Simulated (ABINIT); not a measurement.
# AlN (P6_3mc): G0W0 in ABINIT against the wavefunction cutoff in GW

Aim: move the wavefunction cutoff in GW of a G0W0 run on AlN (P6_3mc) over a wide range.

Calculated with ABINIT 10.8.3; LDA and many-body steps on it, plane waves.

The database entry behind the starting cell differs from later determinations by our own check (inner coordinate u about 0.002 short), so it need not match the best structure at ambient conditions.

### 1. The structure

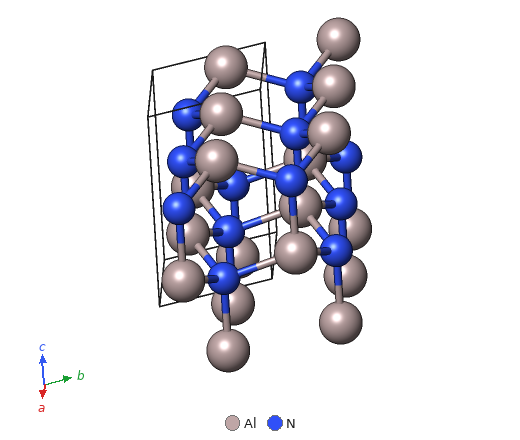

Start, viewed slightly off an axis; aluminium light grey, nitrogen blue. 3×2×1 cells are drawn. Some periodic images of atoms are drawn too.

The cell and positions come from the Crystallography Open Database and are kept as given unless a step says otherwise.

### 2. Screening, 3×3×2 mesh, 39 bands, screening to 130.6 eV

This step: ABINIT 10.8.3; RPA screening on LDA, plane waves, norm-conserving pseudopotentials.

The RPA dielectric matrix is built and inverted for each q.

File run.abi:

```
acell 3*1.0 Angstrom
rprim 
  3.113000000011 -0.000000000003 0.000000000000
  -1.556500000003 2.695937081992 0.000000000000
  0.000000000000 0.000000000000 4.981000000000
ntypat 2
znucl 13 7
natom 4
typat 1 1 2 2
xred 
  0.333333333333 0.666666666667 0.000000000000
  0.666666666667 0.333333333333 0.500000000000
  0.333333333333 0.666666666667 0.380000000000
  0.666666666667 0.333333333333 0.880000000000
pp_dirpath "pseudos"
pseudos "Al.upf, N.upf"
ecut 36
ngkpt 3 3 2
nshiftk 1
shiftk 0 0 0
kptopt 1
chksymbreak 0
istwfk *1
occopt 1
irdwfk 1
optdriver 3
nband 39
ecuteps 4.8
inclvkb 2
awtr 1
symchi 1
ecutwfn 10.8
indata_prefix "in"
outdata_prefix "out"
tmpdata_prefix "tmp"
```

Started as:

```
$ OMP_NUM_THREADS=1 mpirun -n 4 abinit run.abi > log
```

Log:

```text
.Version 10.8.3 of ABINIT. v10.8.2 released Aug 2026.

 Symmetries : space group P6_3 m c (#186); Bravais hP (primitive hexag.)
[... echo of the input left out ...]
== DATASET  1 ==================================================================
-   mpi_nproc: 4, omp_nthreads: 1 (-1 if OMP is not activated)

--- !DatasetInfo
iteration_state: {dtset: 1, }
dimensions: {natom: 4, nkpt: 6, mband: 39, nsppol: 1, nspinor: 1, nspden: 1, mpw: 494, }
cutoff_energies: {ecut:  10.8, pawecutdg:  -1.0, }
electrons: {nelect:   1.60000000E+01, charge:   0.00000000E+00, occopt:   1.00000000E+00, tsmear:   1.00000000E-02, }

 SCREENING: Calculation of the susceptibility and dielectric matrices

 Based on a program developped by R.W. Godby, V. Olevano, G. Onida, and L. Reining.
 Incorporated in ABINIT by V. Olevano, G.-M. Rignanese, and M. Torrent.
.Using double precision arithmetic ; gwpc =  8

[... cell and pseudopotentials left out ...]
--------------------------------------------------------------------------------

 ==== K-mesh for the wavefunctions ====
 Number of points in the irreducible wedge :     6
[... list of points left out ...]
 Together with 12 symmetry operations and time-reversal symmetry
 yields    18 points in the full Brillouin Zone.

 ==== Q-mesh for the screening function ====
 Number of points in the irreducible wedge :     6
[... list of points left out ...]
 Together with 12 symmetry operations and time-reversal symmetry
 yields    18 points in the full Brillouin Zone.

 setmesh: FFT mesh size selected  =    15x   15x   24
          total number of points  =         5400

 vcoul_init : cutoff-mode = AUXILIARY_FUNCTION
 q-points for optical limit:   1
     1)      0.000010    0.000020    0.000030

- screening: taking advantage of time-reversal symmetry
- Maximum band index for partially occupied states nbvw = 8
- Remaining bands to be divided among processors   nbcw = 31
- Number of bands treated by each node ~7

 Number of electrons calculated from density =   15.9225; Expected =   16.0000
 average of density, n =  0.056443
 r_s =    1.6172
 omega_plasma =   22.9172 [eV]

 calculating chi0 at frequencies [eV] :
  1    0.000000E+00    0.000000E+00
  2    0.000000E+00    2.291716E+01

--------------------------------------------------------------------------------
  q-point number  1        q = ( 0.000000, 0.000000, 0.000000) [r.l.u.]
--------------------------------------------------------------------------------
[... chi0 elements left out ...]
 For q-point:  0.000010 0.000020 0.000030
  dielectric constant =   5.2050
  dielectric constant without local fields =   5.6756

  Average fulfillment of the sum rule on Im[epsilon] for q-point    1 :     50.50  [%]
[... wings left out ...]
  q-point number  2        q = ( 0.333333, 0.000000, 0.000000) [r.l.u.]
--------------------------------------------------------------------------------
[... chi0 elements left out ...]
  Average fulfillment of the sum rule on Im[epsilon] for q-point    2 :     61.17  [%]

 [... 4 further q-points ...]
```

Wall time 2.5 s (4 MPI ranks of Arm Neoverse V1, shared host); peak memory 0.07 GiB.

Numbers from this step:

* ε∞ with local fields, on this mesh, along the program's q direction: 5.205
* the same without local fields: 5.676
* plasma frequency: 22.92 eV
* plane waves in the screening matrix: 135

Local fields lower ε∞ by 8 %. On a Γ-centred mesh this coarse the value itself is usually too large, while a short band sum pulls it down.

### 3. 10.8 Ha

This step: G0W0 on LDA, plane waves, norm-conserving pseudopotentials.

Changes to run.abi since step 2:

```diff
@@ -25,8 +25,15 @@
 irdwfk 1
-optdriver 3
+optdriver 4
 nband 39
+gwcalctyp 0
+ecutsigx 10.8
+symsigma 1
+nkptgw 1
+kptgw 
+  0.0000000000 0.0000000000 0.0000000000
+bdgw 
+  6 10
 ecuteps 4.8
-inclvkb 2
-awtr 1
-symchi 1
+irdscr 1
+ppmodel 1
 ecutwfn 10.8
```

Log:

```text
.Version 10.8.3 of ABINIT. v10.8.2 released Aug 2026.

 Symmetries : space group P6_3 m c (#186); Bravais hP (primitive hexag.)
[... echo of the input left out ...]
== DATASET  1 ==================================================================
-   mpi_nproc: 4, omp_nthreads: 1 (-1 if OMP is not activated)

--- !DatasetInfo
iteration_state: {dtset: 1, }
dimensions: {natom: 4, nkpt: 6, mband: 39, nsppol: 1, nspinor: 1, nspden: 1, mpw: 494, }
cutoff_energies: {ecut:  10.8, pawecutdg:  -1.0, }
electrons: {nelect:   1.60000000E+01, charge:   0.00000000E+00, occopt:   1.00000000E+00, tsmear:   1.00000000E-02, }

 SIGMA: Calculation of the GW corrections

 Based on a program developped by R.W. Godby, V. Olevano, G. Onida, and L. Reining.
 Incorporated in ABINIT by V. Olevano, G.-M. Rignanese, and M. Torrent.
.Using double precision arithmetic ; gwpc =  8

[... cell and pseudopotentials left out ...]
--------------------------------------------------------------------------------

 ==== K-mesh for the wavefunctions ====
 Number of points in the irreducible wedge :     6
[... list of points left out ...]
 Together with 12 symmetry operations and time-reversal symmetry
 yields    18 points in the full Brillouin Zone.

 ==== Q-mesh for screening function ====
 Number of points in the irreducible wedge :     6
[... list of points left out ...]
 Together with 12 symmetry operations and time-reversal symmetry
 yields    18 points in the full Brillouin Zone.

 vcoul_init : cutoff-mode = AUXILIARY_FUNCTION
 q-points for optical limit:   1
     1)      0.000010    0.000020    0.000030
 setmesh: FFT mesh size selected  =    18x   18x   30
          total number of points  =         9720

 Number of electrons calculated from density =   15.9225; Expected =   16.0000
 average of density, n =  0.056443
 r_s =    1.6172
 omega_plasma =   22.9172 [eV]

 === KS Band Gaps ===
  >>>> For spin  1
   Minimum direct gap =   4.2550 [eV], located at k-point      :   0.0000  0.0000  0.0000
   Fundamental gap    =   4.2550 [eV], Top of valence bands at :   0.0000  0.0000  0.0000
                                       Bottom of conduction at :   0.0000  0.0000  0.0000
 SIGMA fundamental parameters:
 PLASMON POLE MODEL  1
 number of plane-waves for SigmaX                  487
 number of plane-waves for SigmaC and W            135
 number of plane-waves for wavefunctions           487
 number of bands                                    39
 number of independent spin polarizations            1
 number of spinorial components                      1
 number of k-points in IBZ                           6
 number of q-points in IBZ                           6
 number of symmetry operations                      12
 number of k-points in BZ                           18
 number of q-points in BZ                           18
 number of frequencies for dSigma/dE                 9
 frequency step for dSigma/dE [eV]                0.25
 number of omega for Sigma on real axis              0
 max omega for Sigma on real axis  [eV]           0.00
 zcut for avoiding poles [eV]                     0.10

 EPSILON^-1 parameters (SCR file):
 dimension of the eps^-1 matrix on file            135
 dimension of the eps^-1 matrix used               135
 number of plane-waves for wavefunctions           487
 number of bands                                    39
 number of q-points in IBZ                           6
 number of frequencies                               2
 number of real frequencies                          1
 number of imag frequencies                          1

 matrix elements of self-energy operator (all in [eV])

 Perturbative Calculation

--- !SelfEnergy_ee
iteration_state: {dtset: 1, }
kpoint     : [   0.000,    0.000,    0.000, ]
spin       : 1
KS_gap     :    4.255
QP_gap     :    5.451
Delta_QP_KS:    1.196
data: !SigmaeeData |
     Band     E0 <VxcDFT>   SigX SigC(E0)      Z dSigC/dE  Sig(E)    E-E0       E
        6   5.481 -16.559 -20.461   3.800   0.796  -0.256 -16.640  -0.081   5.400
        7   5.481 -16.559 -20.461   3.800   0.796  -0.256 -16.640  -0.081   5.400
        8   5.659 -16.596 -20.233   3.641   0.799  -0.252 -16.593   0.003   5.663
        9   9.914 -12.589  -7.648  -3.478   0.820  -0.220 -11.389   1.199  11.114
       10  12.222 -11.001  -5.534  -3.880   0.829  -0.207  -9.686   1.315  13.537

== END DATASET(S) ==============================================================
================================================================================

 -outvars: echo values of variables after computation  --------
           etotal      0.0000000000E+00
            nband          39
             nkpt           6
          spgroup         186
 [... the other variables as echoed above ...]

 Calculation completed.
```

Elapsed: 2.2 s, on 4 MPI ranks; peak memory 0.07 GiB; 8.7 s of CPU time.

This step gave:

```
G0W0 gap on the points computed              : 5.451 eV
starting gap on the mesh                     : 4.255 eV
k of the valence top                         : 0, 0, 0
k of the conduction bottom                   : 0, 0, 0
Z at the valence top                         : 0.799
Z at the conduction bottom                   : 0.82
least direct G0W0 gap on the computed points : 5.451 eV
```

### 4. Screening, 3×3×2 mesh, 39 bands, screening to 130.6 eV

This step: RPA screening on LDA, plane waves, norm-conserving pseudopotentials.

Changes to run.abi since step 3:

```diff
@@ -25,16 +25,9 @@
 irdwfk 1
-optdriver 4
+optdriver 3
 nband 39
-gwcalctyp 0
-ecutsigx 10.8
-symsigma 1
-nkptgw 1
-kptgw 
-  0.0000000000 0.0000000000 0.0000000000
-bdgw 
-  6 10
 ecuteps 4.8
-irdscr 1
-ppmodel 1
-ecutwfn 10.8
+inclvkb 2
+awtr 1
+symchi 1
+ecutwfn 18
 indata_prefix "in"
```

Log:

```text
.Version 10.8.3 of ABINIT. v10.8.2 released Aug 2026.

 Symmetries : space group P6_3 m c (#186); Bravais hP (primitive hexag.)
[... echo of the input left out ...]
== DATASET  1 ==================================================================
-   mpi_nproc: 4, omp_nthreads: 1 (-1 if OMP is not activated)

--- !DatasetInfo
iteration_state: {dtset: 1, }
dimensions: {natom: 4, nkpt: 6, mband: 39, nsppol: 1, nspinor: 1, nspden: 1, mpw: 1061, }
cutoff_energies: {ecut:  18.0, pawecutdg:  -1.0, }
electrons: {nelect:   1.60000000E+01, charge:   0.00000000E+00, occopt:   1.00000000E+00, tsmear:   1.00000000E-02, }

 SCREENING: Calculation of the susceptibility and dielectric matrices

 Based on a program developped by R.W. Godby, V. Olevano, G. Onida, and L. Reining.
 Incorporated in ABINIT by V. Olevano, G.-M. Rignanese, and M. Torrent.
.Using double precision arithmetic ; gwpc =  8

[... cell and pseudopotentials left out ...]
--------------------------------------------------------------------------------

 ==== K-mesh for the wavefunctions ====
 Number of points in the irreducible wedge :     6
[... list of points left out ...]
 Together with 12 symmetry operations and time-reversal symmetry
 yields    18 points in the full Brillouin Zone.

 ==== Q-mesh for the screening function ====
 Number of points in the irreducible wedge :     6
[... list of points left out ...]
 Together with 12 symmetry operations and time-reversal symmetry
 yields    18 points in the full Brillouin Zone.

 setmesh: FFT mesh size selected  =    18x   18x   30
          total number of points  =         9720

 vcoul_init : cutoff-mode = AUXILIARY_FUNCTION
 q-points for optical limit:   1
     1)      0.000010    0.000020    0.000030

- screening: taking advantage of time-reversal symmetry
- Maximum band index for partially occupied states nbvw = 8
- Remaining bands to be divided among processors   nbcw = 31
- Number of bands treated by each node ~7

 Number of electrons calculated from density =   15.9905; Expected =   16.0000
 average of density, n =  0.056684
 r_s =    1.6149
 omega_plasma =   22.9660 [eV]

 calculating chi0 at frequencies [eV] :
  1    0.000000E+00    0.000000E+00
  2    0.000000E+00    2.296604E+01

--------------------------------------------------------------------------------
  q-point number  1        q = ( 0.000000, 0.000000, 0.000000) [r.l.u.]
--------------------------------------------------------------------------------
[... chi0 elements left out ...]
 For q-point:  0.000010 0.000020 0.000030
  dielectric constant =   5.0432
  dielectric constant without local fields =   5.5051

  Average fulfillment of the sum rule on Im[epsilon] for q-point    1 :     50.84  [%]
[... wings left out ...]
  q-point number  2        q = ( 0.333333, 0.000000, 0.000000) [r.l.u.]
--------------------------------------------------------------------------------
[... chi0 elements left out ...]
  Average fulfillment of the sum rule on Im[epsilon] for q-point    2 :     61.47  [%]

 [... 4 further q-points ...]
```

Run time: 2.9 s. Hardware: 4 MPI ranks; peak memory 0.08 GiB.

Numbers from this step:

```
ε∞ with local fields, on this mesh, along the program's q direction : 5.043
the same without local fields                                       : 5.505
plasma frequency                                                    : 22.97 eV
plane waves in the screening matrix                                 : 135
```

### 5. 18 Ha

The self-energy is evaluated for the states that the input lists, and the levels follow from it, in one-shot runs by the linearised quasiparticle equation.

This step: G0W0 on LDA, plane waves, norm-conserving pseudopotentials.

Changes to run.abi since step 4:

```diff
@@ -25,8 +25,15 @@
 irdwfk 1
-optdriver 3
+optdriver 4
 nband 39
+gwcalctyp 0
+ecutsigx 18
+symsigma 1
+nkptgw 1
+kptgw 
+  0.0000000000 0.0000000000 0.0000000000
+bdgw 
+  6 10
 ecuteps 4.8
-inclvkb 2
-awtr 1
-symchi 1
+irdscr 1
+ppmodel 1
 ecutwfn 18
```

Log:

```text
.Version 10.8.3 of ABINIT. v10.8.2 released Aug 2026.

 Symmetries : space group P6_3 m c (#186); Bravais hP (primitive hexag.)
[... echo of the input left out ...]
== DATASET  1 ==================================================================
-   mpi_nproc: 4, omp_nthreads: 1 (-1 if OMP is not activated)

--- !DatasetInfo
iteration_state: {dtset: 1, }
dimensions: {natom: 4, nkpt: 6, mband: 39, nsppol: 1, nspinor: 1, nspden: 1, mpw: 1061, }
cutoff_energies: {ecut:  18.0, pawecutdg:  -1.0, }
electrons: {nelect:   1.60000000E+01, charge:   0.00000000E+00, occopt:   1.00000000E+00, tsmear:   1.00000000E-02, }

 SIGMA: Calculation of the GW corrections

 Based on a program developped by R.W. Godby, V. Olevano, G. Onida, and L. Reining.
 Incorporated in ABINIT by V. Olevano, G.-M. Rignanese, and M. Torrent.
.Using double precision arithmetic ; gwpc =  8

[... cell and pseudopotentials left out ...]
--------------------------------------------------------------------------------

 ==== K-mesh for the wavefunctions ====
 Number of points in the irreducible wedge :     6
[... list of points left out ...]
 Together with 12 symmetry operations and time-reversal symmetry
 yields    18 points in the full Brillouin Zone.

 ==== Q-mesh for screening function ====
 Number of points in the irreducible wedge :     6
[... list of points left out ...]
 Together with 12 symmetry operations and time-reversal symmetry
 yields    18 points in the full Brillouin Zone.

 vcoul_init : cutoff-mode = AUXILIARY_FUNCTION
 q-points for optical limit:   1
     1)      0.000010    0.000020    0.000030
 setmesh: FFT mesh size selected  =    20x   20x   36
          total number of points  =        14400

 Number of electrons calculated from density =   15.9905; Expected =   16.0000
[...]
number of q-points in IBZ                           6
 number of symmetry operations                      12
 number of k-points in BZ                           18
 number of q-points in BZ                           18
 number of frequencies for dSigma/dE                 9
 frequency step for dSigma/dE [eV]                0.25
 number of omega for Sigma on real axis              0
 max omega for Sigma on real axis  [eV]           0.00
 zcut for avoiding poles [eV]                     0.10

 EPSILON^-1 parameters (SCR file):
 dimension of the eps^-1 matrix on file            135
 dimension of the eps^-1 matrix used               135
 number of plane-waves for wavefunctions          1061
 number of bands                                    39
 number of q-points in IBZ                           6
 number of frequencies                               2
 number of real frequencies                          1
 number of imag frequencies                          1

 matrix elements of self-energy operator (all in [eV])

 Perturbative Calculation

--- !SelfEnergy_ee
iteration_state: {dtset: 1, }
kpoint     : [   0.000,    0.000,    0.000, ]
spin       : 1
KS_gap     :    4.255
QP_gap     :    5.542
Delta_QP_KS:    1.287
data: !SigmaeeData |
     Band     E0 <VxcDFT>   SigX SigC(E0)      Z dSigC/dE  Sig(E)    E-E0       E
        6   5.481 -16.807 -20.837   3.828   0.793  -0.261 -16.967  -0.160   5.321
        7   5.481 -16.807 -20.837   3.828   0.793  -0.261 -16.967  -0.160   5.321
        8   5.659 -16.896 -20.658   3.663   0.795  -0.258 -16.974  -0.079   5.580
        9   9.914 -12.712  -7.773  -3.465   0.819  -0.221 -11.505   1.208  11.122
       10  12.222 -11.060  -5.593  -3.872   0.828  -0.207  -9.739   1.321  13.543

== END DATASET(S) ==============================================================
================================================================================

 -outvars: echo values of variables after computation  --------
           etotal      0.0000000000E+00
            nband          39
             nkpt           6
          spgroup         186
 [... the other variables as echoed above ...]

 Calculation completed.
```

Wall time 2.3 s (4 MPI ranks); peak memory 0.08 GiB; 8.9 s of CPU time.

Numbers from this step:

| Quantity | Value |
| --- | --- |
| G0W0 gap on the points computed | 5.542 eV |
| starting gap on the mesh | 4.255 eV |
| k of the valence top | 0, 0, 0 |
| k of the conduction bottom | 0, 0, 0 |
| Z at the valence top | 0.795 |
| Z at the conduction bottom | 0.819 |
| least direct G0W0 gap on the computed points | 5.542 eV |

The gap on the mesh goes from 4.26 eV to 5.54 eV, a correction of +1.29 eV.

### 6. Screening, 3×3×2 mesh, 39 bands, screening to 130.6 eV

This step: RPA screening on LDA, plane waves, norm-conserving pseudopotentials.

Changes to run.abi since step 5:

```diff
@@ -25,16 +25,9 @@
 irdwfk 1
-optdriver 4
+optdriver 3
 nband 39
-gwcalctyp 0
-ecutsigx 18
-symsigma 1
-nkptgw 1
-kptgw 
-  0.0000000000 0.0000000000 0.0000000000
-bdgw 
-  6 10
 ecuteps 4.8
-irdscr 1
-ppmodel 1
-ecutwfn 18
+inclvkb 2
+awtr 1
+symchi 1
+ecutwfn 27
 indata_prefix "in"
```

Log:

```text
.Version 10.8.3 of ABINIT. v10.8.2 released Aug 2026.

 Symmetries : space group P6_3 m c (#186); Bravais hP (primitive hexag.)
[... echo of the input left out ...]
== DATASET  1 ==================================================================
-   mpi_nproc: 4, omp_nthreads: 1 (-1 if OMP is not activated)

--- !DatasetInfo
iteration_state: {dtset: 1, }
dimensions: {natom: 4, nkpt: 6, mband: 39, nsppol: 1, nspinor: 1, nspden: 1, mpw: 1896, }
cutoff_energies: {ecut:  27.0, pawecutdg:  -1.0, }
[...]
--------------------------------------------------------------------------------
[... chi0 elements left out ...]
 For q-point:  0.000010 0.000020 0.000030
  dielectric constant =   5.0004
  dielectric constant without local fields =   5.4588

  Average fulfillment of the sum rule on Im[epsilon] for q-point    1 :     50.90  [%]
[... wings left out ...]
  q-point number  2        q = ( 0.333333, 0.000000, 0.000000) [r.l.u.]
--------------------------------------------------------------------------------
[... chi0 elements left out ...]
  Average fulfillment of the sum rule on Im[epsilon] for q-point    2 :     61.53  [%]

 [... 4 further q-points ...]
```

It took 3 s on 4 MPI ranks; peak memory 0.09 GiB; 12 s of CPU time.

Numbers from this step:

```
ε∞ with local fields, on this mesh, along the program's q direction : 5.000
the same without local fields                                       : 5.459
plasma frequency                                                    : 22.97 eV
plane waves in the screening matrix                                 : 135
```

(Continued in part 2 of 2.)

[Paths, hosts, dates, memory and timing lines, banners, echoed tables and standing remarks are left out of the program output.]

[Logs are printed without paths, hosts, clocks, repeated set-up lines and the standing remarks that a program may print on its own settings, such as how far it seeks lower states.]

[Runs of the session that timed out or met a known fault of the program may be left out.]

[Hosts, paths, dates, database ids (printed as entryN), source tags and the programs' standing remarks are cut or masked in the printed files.]

[G0W0 gaps are taken among the corrected bands and points alone; a level outside them can change the order at an edge.]

[Where the unnamed code stands beside ABINIT at settings called matched, ABINIT's density can come from a denser mesh and the files from another edition; pairs whose starting gaps differed by over 0.03 eV were left out, so agreement reads better than it is.]
